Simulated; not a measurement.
## LiFeP: parallel and opposed starts

Does LiFeP prefer parallel or opposed moments?

Main program and level: unnamed code; PBE; plane-wave spin-polarised DFT, collinear, PAW, self-consistent single point; PAW set soft_1.

## (1) The structure

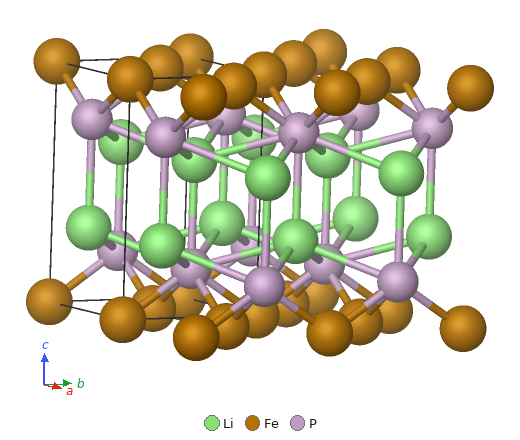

The cell as given, slightly off an axis (lithium green, iron orange, phosphorus pink). 2×2×1 cells are drawn. Some periodic images of atoms are drawn too.

## (2) Order 1, typed as ferro ++

A self-consistent run from these starting moments shows which magnetic state they lead to.

All moments start parallel, the simplest order.

input.yaml reads:

```yaml
crystal:
  lattice:
    - [3.6669254, 0.0, 0.0]
    - [0.0, 3.6669254, 0.0]
    - [0.0, 0.0, 5.82930352]
  atoms:
    - { symbol: Li, position: [0.0, 0.5, 0.65453739] }
    - { symbol: Li, position: [0.5, 0.0, 0.34546261] }
    - { symbol: Fe, position: [0.0, 0.0, 0.0], spin: 2.8 }
    - { symbol: Fe, position: [0.5, 0.5, 0.0], spin: 2.8 }
    - { symbol: P, position: [0.5, 0.0, 0.79578922] }
    - { symbol: P, position: [0.0, 0.5, 0.20421078] }
magnetization:
  spin_polarized: true
kpoints:
  mp_grid: { grid: [8, 8, 8] }
hamiltonian:
  xc: pbe
  pseudopotentials: { kind: paw, paw: { folder: soft_1 } }
scf:
  occupations: { method: fermi_dirac, width: 0.05 }
  lower_state_search: "off"
checkpoint:
  write: ground.run
  compress: false
  write_wavefunctions: false
  write_every: 100000
```

The run is started by

```console
$ dft run input.yaml --threads 4 --pin off --max-ram 15360MiB --backend cpu --events-out ev --progress --plain --runs-dir out
```

Numbers of over 12 decimals in the logs are rounded to 6 here.

What it wrote:

```text
Engine: dft, aarch64-unknown-linux-gnu
Pseudopotentials: kind: paw
Pseudopotential: Li, paw, valence charge 3, recommended cutoff 420 eV (normal), soft_1/Li.paw
Pseudopotential: Fe, paw, valence charge 16, recommended cutoff 420 eV (normal), soft_1/Fe.paw
Pseudopotential: P, paw, valence charge 5, recommended cutoff 420 eV (normal), soft_1/P.paw
Functional definition: PBE
  parameter kappa = 0.804
  parameter beta = 0.066725
  exchange = pbe_x(kappa = kappa, mu = beta*pi^2/3)
  correlation = pbe_c(beta = beta)
Crystal: 6 atoms, lattice volume = 78.383 Å³
Basis set: ecut = 420 eV, 1531 PW (Γ)
Bands: 33, of which v1, the nominal top of the filled ones, is band 24 counted from 1 (23 counted from 0)
Symmetry: 16 space group operations
Space group: P4/nmm (ITA 129), of the structure as read, at distance tolerance 4.3e-5 Å
Magnetic group: BNS 129.411 (UNI 1071), of the structure as read, at distance tolerance 4.3e-5 Å
k-points: 75 of 512
Non-local potential: Li, projectors of the file, l = 0: 3, l = 1: 2, l = 2: 1
Non-local potential: Fe, projectors of the file, l = 0: 3, l = 1: 2, l = 2: 3, l = 3: 1
Non-local potential: P, projectors of the file, l = 0: 2, l = 1: 2, l = 2: 1
PAW form: soft (Blöchl's): semilocal exchange-correlation on the pseudo side does not see the compensation charge
PAW one-centre angular grid: Li, 110 points (default); XC on 96 Gauss nodes
PAW one-centre angular grid: Fe, 590 points (default); XC on 64 Gauss nodes
PAW one-centre angular grid: P, 110 points (default); XC on 64 Gauss nodes
Initial density: superposition of atomic densities (chi_scale 0.1, normalization cell, long waves kept (reshape's long-wave potential 0.02 eV rms))
Starting moments: Σ|m| = 5.6 μB on 2 of 6 sites
Initial wavefunctions: pseudopotential atomic-orbital guess
Functional: x = pbe(κ = 0.804, μ = 0.219515), c = pbe(β = 0.066725)
SCF iter   1: F=—  HF=-10886.350448 eV  |F-HF|=—  |Δ(HF+E_count)|=         —  Δρ=1.48e-1 (↑4.52e-2 ↓1.48e-1)  dr2=2.07e1  dr2_m=6.13e0  M=1.957 μB ∫|m|=2.642 μB  β_m=0.30  ethr=3.10e-3  ⟨swp⟩=7.0  Hψ=22793  notcnv=0  defer=12
preconditioner: auto → Kerker (q_TF=auto, 2.514 Å⁻¹)  [metal: Δε(μ)=0.007 eV  Ē_g=8.444 eV  σ=0.050 eV  W_gap=0.03  n_scr=20 (ndim 8)  ℏωp=22.2 eV  f_vac=0.000  D(μ)=4.55/eV (n_scr^D=38)]
spin=Collinear: Kerker preconditioning applied to the charge; magnetization (m = ρ↑ − ρ↓) channel mixes plain (no charge-response kernel on spin).
SCF iter   2: F=—  HF=-10885.501359 eV  |F-HF|=—  |Δ(HF+E_count)|=   8.49e-1  Δρ=9.89e-2 (↑9.89e-2 ↓4.72e-2)  dr2=2.62e0  dr2_m=3.51e0  M=1.878 μB ∫|m|=2.577 μB  β_m=0.30  ethr=3.10e-3  ⟨swp⟩=3.2  Hψ=11181  notcnv=0  defer=405
SCF iter   3: F=—  HF=-10885.424403 eV  |F-HF|=—  |Δ(HF+E_count)|=   7.70e-2  Δρ=7.02e-2 (↑6.34e-2 ↓7.02e-2)  dr2=2.43e0  dr2_m=3.06e0  M=1.332 μB ∫|m|=2.076 μB  β_m=0.30  ethr=3.10e-3  ⟨swp⟩=2.5  Hψ=8989  notcnv=0  defer=356
SCF iter   4: F=—  HF=-10885.247798 eV  |F-HF|=—  |Δ(HF+E_count)|=   1.77e-1  Δρ=5.11e-2 (↑5.11e-2 ↓4.74e-2)  dr2=1.68e-1  dr2_m=1.71e0  M=1.261 μB ∫|m|=1.978 μB  β_m=0.30  ethr=3.10e-3  ⟨swp⟩=3.2  Hψ=7986  notcnv=0  defer=352
SCF iter   5: F=—  HF=-10885.374724 eV  |F-HF|=—  |Δ(HF+E_count)|=   1.27e-1  Δρ=4.43e-2 (↑4.43e-2 ↓4.03e-2)  dr2=9.27e-2  dr2_m=1.28e0  M=1.064 μB ∫|m|=1.715 μB  β_m=0.30  ethr=3.49e-4  ⟨swp⟩=2.8  Hψ=8387  notcnv=0  defer=325
SCF iter   6: F=—  HF=-10885.461999 eV  |F-HF|=—  |Δ(HF+E_count)|=   8.73e-2  Δρ=3.50e-2 (↑3.43e-2 ↓3.50e-2)  dr2=8.26e-3  dr2_m=8.59e-1  M=0.956 μB ∫|m|=1.535 μB  β_m=0.30  ethr=1.93e-4  ⟨swp⟩=2.6  Hψ=7674  notcnv=0  defer=325
SCF iter   7: F=—  HF=-10885.540307 eV  |F-HF|=—  |Δ(HF+E_count)|=   7.83e-2  Δρ=3.20e-2 (↑2.71e-2 ↓3.20e-2)  dr2=3.69e-2  dr2_m=6.24e-1  M=0.824 μB ∫|m|=1.363 μB  β_m=0.30  ethr=1.72e-5  ⟨swp⟩=2.5  Hψ=8034  notcnv=0  defer=324
SCF iter   8: F=—  HF=-10885.591917 eV  |F-HF|=—  |Δ(HF+E_count)|=   5.16e-2  Δρ=2.40e-2 (↑2.40e-2 ↓2.35e-2)  dr2=1.75e-3  dr2_m=4.04e-1  M=0.772 μB ∫|m|=1.249 μB  β_m=0.30  ethr=1.72e-5  ⟨swp⟩=2.2  Hψ=8814  notcnv=0  defer=320
SCF iter   9: F=—  HF=-10885.626694 eV  |F-HF|=—  |Δ(HF+E_count)|=   3.48e-2  Δρ=2.10e-2 (↑1.96e-2 ↓2.10e-2)  dr2=2.68e-3  dr2_m=2.95e-1  M=0.689 μB ∫|m|=1.125 μB  β_m=0.30  ethr=3.64e-6  ⟨swp⟩=2.1  Hψ=7818  notcnv=0  defer=316
Mixer restart at iter 9: flushing history
spin-set hold released at iteration 9 (site moments contracting): the magnetisation degrees of freedom join the quasi-Newton model from the next iteration; the mixer history was flushed
[...]
SCF iter  16: F=—  HF=-10885.726147 eV  |F-HF|=—  |Δ(HF+E_count)|=   5.90e-5  Δρ=1.77e-4 (↑1.77e-4 ↓5.95e-5)  dr2=3.43e-5  dr2_m=3.90e-6  M=0.010 μB ∫|m|=0.013 μB  β_m=0.96  ethr=1.54e-8  ⟨swp⟩=2.8  Hψ=9097  notcnv=0  defer=318
SCF iter  17: F=—  HF=-10885.726151 eV  |F-HF|=—  |Δ(HF+E_count)|=   3.59e-6  Δρ=6.15e-5 (↑3.92e-5 ↓6.15e-5)  dr2=5.20e-6  dr2_m=3.63e-7  M=-0.000 μB ∫|m|=0.001 μB  β_m=0.91  ethr=1.54e-8  ⟨swp⟩=2.2  Hψ=7829  notcnv=0  defer=318
SCF iter  18: F=—  HF=-10885.726151 eV  |F-HF|=—  |Δ(HF+E_count)|=   1.08e-7  Δρ=2.13e-5 (↑2.13e-5 ↓1.78e-5)  dr2=1.10e-6  dr2_m=1.08e-8  M=-0.000 μB ∫|m|=0.000 μB  β_m=0.96  ethr=1.08e-8  ⟨swp⟩=2.2  Hψ=6311  notcnv=0  defer=317
iter 19 did not close the SCF: its close was put off for a magnetic moment that had not settled (scf_convergence_deferred on its scf_iter line)
SCF iter  19: F=-10885.726151 eV  HF=-10885.726151 eV  |F-HF|=6.07e-8  |Δ(HF+E_count)|=   2.88e-8  Δρ=9.39e-6 (↑2.54e-6 ↓9.39e-6)  dr2=8.32e-8  dr2_m=1.28e-8  M=0.001 μB ∫|m|=0.001 μB  β_m=0.98  ethr=2.08e-10  ⟨swp⟩=1.8  Hψ=11684  notcnv=0
iter 20 did not close the SCF: its close was put off for a magnetic moment that had not settled (scf_convergence_deferred on its scf_iter line)
SCF iter  20: F=-10885.726151 eV  HF=-10885.726151 eV  |F-HF|=4.76e-8  |Δ(HF+E_count)|=   2.21e-8  Δρ=4.13e-6 (↑4.13e-6 ↓2.90e-6)  dr2=5.22e-8  dr2_m=3.40e-10  M=0.000 μB ∫|m|=0.000 μB  β_m=0.99  ethr=1.73e-10  ⟨swp⟩=1.0  Hψ=13264  notcnv=0
iter 21 did not close the SCF: its close was put off for a magnetic moment that had not settled (scf_convergence_deferred on its scf_iter line)
SCF iter  21: F=-10885.726151 eV  HF=-10885.726151 eV  |F-HF|=2.46e-8  |Δ(HF+E_count)|=   1.20e-9  Δρ=2.80e-6 (↑2.80e-6 ↓2.28e-6)  dr2=2.36e-8  dr2_m=5.92e-11  M=0.000 μB ∫|m|=0.000 μB  β_m=0.63  ethr=1.09e-10  ⟨swp⟩=1.0  Hψ=10176  notcnv=0
SCF iter  22: F=-10885.726151 eV  HF=-10885.726151 eV  |F-HF|=1.28e-9  |Δ(HF+E_count)|=   2.21e-9  Δρ=6.71e-7 (↑6.71e-7 ↓4.81e-7)  dr2=1.37e-9  dr2_m=1.14e-11  M=0.000 μB ∫|m|=0.000 μB  ethr=4.91e-11  ⟨swp⟩=1.0  Hψ=10332  notcnv=0
WARN: the starting moments were not kept: the SCF closed with an absolute magnetisation of 1.6e-5 μB, where they sum to 5.6 μB in size (2 sites). That is at most 0.1 of that sum. Measured as dr2_m measures the in/out step, that magnetisation stands 1.5e-10 eV from none, at or under the dr2_threshold of 1.0e-7 eV: it is no larger than a step whose dr2_m would equal this threshold. The system may hold no moment; this S [...]
SCF 1 converged in 22 iterations: F = -10885.726151 eV  dr2 = 1.37e-9
  greatest PAW one-centre occupation: 1.000 electrons in one spin orbital (limit 2), on the Fe atom at site 3 (counted from 0), in its partial waves of l = 0
SCF converged after 22 iterations
Magnetization: 0.0000 μB (24.0000 up, 24.0000 down)
Absolute magnetization: 0.0000 μB (∫|ρ↑−ρ↓|, with the PAW one-centre terms)
Spin contamination: 0.0000 ħ² per cell (⟨S²⟩ above its minimum at these occupations)
Per-site moments (μB) at R_I (Å): [(-1.793225965581614e-8, 1.082850), (-1.7932259652990316e-8, 1.082850), (6.5191694169664555e-6, 0.901730), (6.519169416914252e-6, 0.901730), (-5.050894419524119e-7, 0.901730), (-5.050894420443953e-7, 0.901730)]
Free energy (F): -10885.726151 eV
Harris-Foulkes:  -10885.726151 eV  (|F-HF|=1.28e-9)
Internal energy: -10885.700648 eV  (E = F + TS)
E sigma→0 (E₀):  -10885.713399 eV
Entropy (-TS):   -0.025503 eV (-4.251 meV/atom)
Fermi energy:    9.964029 eV
--- Per-component energies (eV) ---
  E_band       = -790.053412
  E_kinetic    = 852.031909
  E_local      = -8398.865374  (includes V_loc(G=0)·N_el)
  E_nonlocal   = 602.284945
  E_hartree    = 3648.328801
  E_xc         = -391.610514
  E_vxc        = -438.393094  (∫ρ·V_xc dr)
  E_paw        = -3929.191889  (= ΣΔE_a)
  E_vpaw       = -703.772255  (= ΣTr[D̂ρ^β])
  E_aug_tail   = -0.001544  (compensation charges beyond the density's cutoff)
  E_ewald      = -3268.676983
  E_smearing   = -0.025503  (= −TS)
  E_closure    = 0.000000  (closes the sum)
  Σ components = -10885.726151   (vs F -10885.726151, Δ=0.00e0)
```

Run time: 10 s. Hardware: 4 threads of Arm Neoverse V2, shared host; peak memory 0.53 GiB.

Reading the cycles: dr2 is the Hartree energy of the density residual (eV), the measure of convergence; HF is the Harris–Foulkes estimate of the energy, which meets the free energy F at convergence.

The site moment vanishes on all atoms.

The run ends non-magnetic by the rule used here (no moment over 0.15 μB; the largest is 0.000).

## (3) Start 2: antiferro +−

Now an order with opposed moments, at the same cutoff and smearing.

Changes to input.yaml since step 2:

```diff
@@ -9,3 +9,3 @@
     - { symbol: Fe, position: [0.0, 0.0, 0.0], spin: 2.8 }
-    - { symbol: Fe, position: [0.5, 0.5, 0.0], spin: 2.8 }
+    - { symbol: Fe, position: [0.5, 0.5, 0.0], spin: -2.8 }
     - { symbol: P, position: [0.5, 0.0, 0.79578922] }
```

What it wrote:

```text
[...]
Crystal: 6 atoms, lattice volume = 78.383 Å³
Basis set: ecut = 420 eV, 1531 PW (Γ)
Bands: 33, of which v1, the nominal top of the filled ones, is band 24 counted from 1 (23 counted from 0)
Symmetry: 8 space group operations
[...]
k-points: 75 of 512 (time reversal used)
[...]
Starting moments: Σ|m| = 5.6 μB on 2 of 6 sites
Starting magnetic order: antiferromagnet; an inversion exchanges its spin sublattices: spin-degenerate at every k-point
[...]
SCF iter   1: F=—  HF=-10886.920163 eV  |F-HF|=—  |Δ(HF+E_count)|=         —  Δρ=9.84e-2 (↑9.84e-2 ↓9.84e-2)  dr2=1.72e1  dr2_m=4.84e0  M=-0.000 μB ∫|m|=2.847 μB  β_m=0.30  ethr=3.10e-3  ⟨swp⟩=6.7  Hψ=23066  notcnv=0  defer=23
[...]
SCF iter  31: F=-10885.726151 eV  HF=-10885.726151 eV  |F-HF|=3.02e-10  |Δ(HF+E_count)|=  3.53e-10  Δρ=3.45e-7 (↑2.51e-7 ↓3.45e-7)  dr2=3.07e-10  dr2_m=3.87e-12  M=-0.000 μB ∫|m|=0.000 μB  ethr=1.69e-11  ⟨swp⟩=1.0  Hψ=10185  notcnv=0
[...]
SCF 1 converged in 31 iterations: F = -10885.726151 eV  dr2 = 3.07e-10
[...]
SCF converged after 31 iterations
Magnetization: -0.0000 μB (24.0000 up, 24.0000 down)
Absolute magnetization: 0.0000 μB (∫|ρ↑−ρ↓|, with the PAW one-centre terms)
[...]
Per-site moments (μB) at R_I (Å): [(8.190697399108388e-8, 1.082850), (8.190697435256332e-8, 1.082850), (-7.170158734787939e-6, 0.901730), (-3.4851950322614662e-6, 0.901730), (3.756609312571866e-7, 0.901730), (3.7566093113790285e-7, 0.901730)]
Free energy (F): -10885.726151 eV
[...]
Internal energy: -10885.700648 eV  (E = F + TS)
E sigma→0 (E₀):  -10885.713399 eV
Entropy (-TS):   -0.025503 eV (-4.250 meV/atom)
Fermi energy:    9.964019 eV
[...]
```

Elapsed: 23 s, on 4 threads; peak memory 0.53 GiB.

The site moment vanishes on all atoms.

The run ends non-magnetic by the rule used here (no moment over 0.15 μB; the largest is 0.000).

## (4) Order 3, typed as antiferro q=(1/2,1/2,1/2) +−+−

Wavevectors q are in fractions of the reciprocal vectors of the first cell as typed.

The cell is doubled to 12 atoms to hold this order.

input.yaml, the sections that differ from step 3:

```yaml
crystal:
  lattice:
    - [7.3338508, 0.0, 0.0]
    - [3.6669254, 3.6669254, 0.0]
    - [3.6669254, 0.0, 5.82930352]
  atoms:
    - { symbol: Li, position: [0.422731305, 0.5, 0.65453739] }
    - { symbol: Li, position: [0.922731305, 0.5, 0.65453739] }
    - { symbol: Li, position: [0.077268695, 0.0, 0.34546261] }
    - { symbol: Li, position: [0.577268695, 0.0, 0.34546261] }
    - { symbol: Fe, position: [0.0, 0.0, 0.0], spin: 2.8 }
    - { symbol: Fe, position: [0.5, 0.0, 0.0], spin: -2.8 }
    - { symbol: Fe, position: [0.0, 0.5, 0.0], spin: 2.8 }
    - { symbol: Fe, position: [0.5, 0.5, 0.0], spin: -2.8 }
    - { symbol: P, position: [0.85210539, 0.0, 0.79578922] }
    - { symbol: P, position: [0.35210539, 0.0, 0.79578922] }
    - { symbol: P, position: [0.64789461, 0.5, 0.20421078] }
    - { symbol: P, position: [0.14789461, 0.5, 0.20421078] }
kpoints:
  mp_grid: { grid: [4, 8, 8] }
# magnetization, hamiltonian, scf, checkpoint: as in step 3
```

What it wrote:

```text
[...]
Crystal: 12 atoms, lattice volume = 156.766 Å³
Basis set: ecut = 420 eV, 3107 PW (Γ)
Bands: 66, of which v1, the nominal top of the filled ones, is band 48 counted from 1 (47 counted from 0)
Symmetry: 8 space group operations
[...]
k-points: 55 of 256
[...]
Starting moments: Σ|m| = 11.2 μB on 4 of 12 sites
[...]
Free energy (F): -21771.452243 eV
[...]
Internal energy: -21771.401238 eV  (E = F + TS)
E sigma→0 (E₀):  -21771.426740 eV
Entropy (-TS):   -0.051006 eV (-4.250 meV/atom)
Fermi energy:    9.964029 eV
[...]
[key lines of the parts left out:]
SCF converged after 28 iterations
Magnetization: 0.0000 μB (48.0000 up, 48.0000 down)
```

Wall time 18 s (4 threads); peak memory 1 GiB; 71 s of CPU time.

Site moment by atom:

```csv
atom,site moment (μB)
Li1,0.0000
Li2,0.0000
Li3,0.0000
Li4,0.0000
Fe5,-0.0001
Fe6,0.0001
Fe7,-0.0001
Fe8,0.0001
P9,0.0000
P10,0.0000
P11,0.0000
P12,0.0000
```

The run ends non-magnetic by the rule used here (no moment over 0.15 μB; the largest is 0.000).

## (5) Start 4: antiferro q=(0,0,1/2) +−−+

The density is converged from the given moments; the state reached depends on that start.

The cell is doubled to 12 atoms to hold this order.

This run holds the same structure in another cell (a 7.334 → 3.667 Å, b 5.186 → 3.667 Å, c 6.887 → 11.659 Å, α 67.9 → 90.0°, β 57.8 → 90.0°, γ 45.0 → 90.0°).

input.yaml, the sections that differ from step 4:

```yaml
crystal:
  lattice:
    - [3.6669254, 0.0, 0.0]
    - [0.0, 3.6669254, 0.0]
    - [0.0, 0.0, 11.65860704]
  atoms:
    - { symbol: Li, position: [0.0, 0.5, 0.327268695] }
    - { symbol: Li, position: [0.0, 0.5, 0.827268695] }
    - { symbol: Li, position: [0.5, 0.0, 0.172731305] }
    - { symbol: Li, position: [0.5, 0.0, 0.672731305] }
    - { symbol: Fe, position: [0.0, 0.0, 0.0], spin: 2.8 }
    - { symbol: Fe, position: [0.0, 0.0, 0.5], spin: -2.8 }
    - { symbol: Fe, position: [0.5, 0.5, 0.0], spin: -2.8 }
    - { symbol: Fe, position: [0.5, 0.5, 0.5], spin: 2.8 }
    - { symbol: P, position: [0.5, 0.0, 0.39789461] }
    - { symbol: P, position: [0.5, 0.0, 0.89789461] }
    - { symbol: P, position: [0.0, 0.5, 0.10210539] }
    - { symbol: P, position: [0.0, 0.5, 0.60210539] }
kpoints:
  mp_grid: { grid: [8, 8, 4] }
# magnetization, hamiltonian, scf, checkpoint: as in step 4
```

What it wrote:

```text
[...]
Crystal: 12 atoms, lattice volume = 156.766 Å³
Basis set: ecut = 420 eV, 3063 PW (Γ)
Bands: 66, of which v1, the nominal top of the filled ones, is band 48 counted from 1 (47 counted from 0)
Symmetry: 16 space group operations
[...]
k-points: 45 of 256
[...]
Starting moments: Σ|m| = 11.2 μB on 4 of 12 sites
[...]
Free energy (F): -21771.452302 eV
[...]
Internal energy: -21771.401297 eV  (E = F + TS)
E sigma→0 (E₀):  -21771.426799 eV
Entropy (-TS):   -0.051005 eV (-4.250 meV/atom)
Fermi energy:    9.963983 eV
[...]
[key lines of the parts left out:]
SCF converged after 25 iterations
Magnetization: 0.0000 μB (48.0000 up, 48.0000 down)
```

Run time: 15 s. Hardware: 4 threads; peak memory 0.89 GiB.

The run ends non-magnetic by the rule used here (no moment over 0.15 μB; the largest is 0.000).

## (6) Summary of results

| Item | Value |
| --- | --- |
| lowest state found | non-magnetic |
| starts that kept a moment | 0 of 4 |

In words: None of the 4 starts keeps a moment, so these runs find no magnetism at this level; orders in larger cells may still exist. The runs' energies spread over 0.0049 meV an atom.

Caveats: Only free energies at a smearing of 0.05 eV are compared; with states at the Fermi level the differences shift at zero width. Only the starts of this study were tried; further patterns, canted and longer-period orders are not in the ranking. The cell is a computed entry of a database, at its computed volume; whether it is the phase that this substance takes at low temperature was not checked, so the results belong to this structure alone. The program's own search for lower states was off in the run that this rests on.

[Logs and program files are shortened in this print: banners, set-up blocks, solver, clock and traceback lines can be left out without a mark of their own.]

[Logs are printed without paths, hosts, clocks, repeated set-up lines and the standing remarks that a program may print on its own settings, such as how far it seeks lower states.]

[Hosts, paths, dates, database ids (printed as entryN), source tags and the programs' standing remarks are cut or masked in the printed files.]

[Where a cell is said to come from a database of computed structures, the database is the Materials Project.]
